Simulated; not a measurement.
# Relaxation around a Cs vacancy in CsCaBr₃

A Cs vacancy in CsCaBr₃, a crystal with space group Pm3̄m: neutral, in a supercell of 39 atoms whose total spin moment was set to 1 μB. The atoms were relaxed with PBEsol.

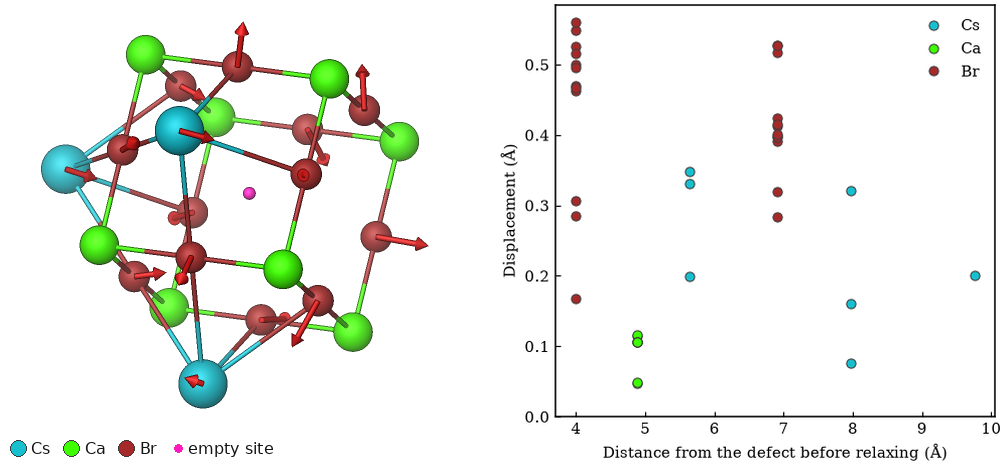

Left: the surroundings of the defect before relaxing, with arrows 3 times as long as the displacements. Right: how far each atom moves.

The nearest neighbours of the empty site are twelve Br. Some of them move toward it and others away: Br from 3.99 Å to 3.72–4.51 Å. The largest displacement is 0.56 Å; beyond 5.6 Å, half the shortest distance between a defect and its periodic image, no atom moves by more than 0.53 Å.

Cost of the run (relaxation of atoms, PBEsol, spin-polarised, Cs7Ca8Br24, 39 atoms, k-mesh 1×1×1, cutoff 420 eV): 3.2 min of wall time on 4 threads of Arm Neoverse V2, shared host.
